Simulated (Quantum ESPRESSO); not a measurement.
# The band structure of CdTe

CdTe (space group F4̄3m, No. 216), with a = 6.410 Å. These bands were calculated in Quantum ESPRESSO with the PBE functional (a plane-wave cutoff of 544 eV and 8 × 8 × 8 k-points). Zero is the top of the valence band.

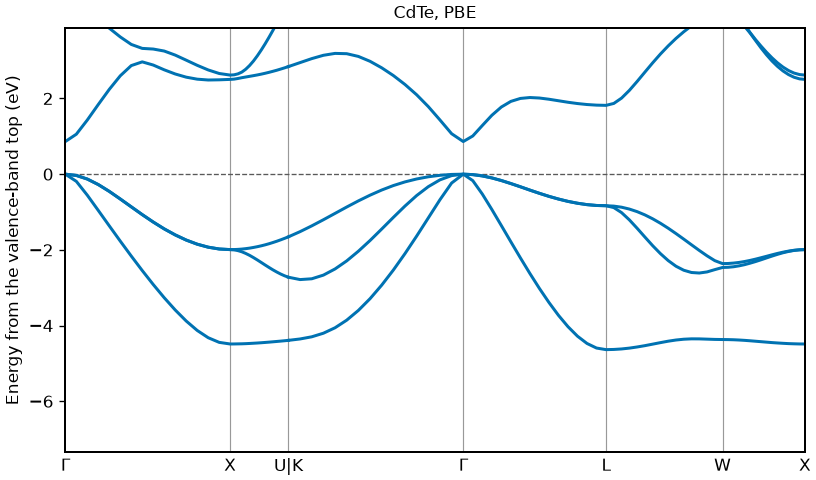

Both band edges lie at Γ on this path. The smallest gap on the path, 0.86 eV, is a vertical one to within 0.01 eV. The uppermost set of filled bands, three in number, spans 4.6 eV on these lines. No spin–orbit coupling is included, which for Te changes the bands noticeably.

Measured cost of this study's runs, whether or not they are used above (Quantum ESPRESSO's pw.x, PBE, CdTe, 2 atoms, cutoff 544.2 eV), all on 4 MPI ranks of Arm Neoverse V1, shared host:

| run | k-mesh | wall time |
| --- | --- | --- |
| SCF | 8×8×8 | 6.3 s |
| bands at fixed density | – | 21 s |

Each time is that of one step. Some steps read the files of earlier runs, which need not all be listed here.

[This study's Quantum ESPRESSO runs used version 7.5.]
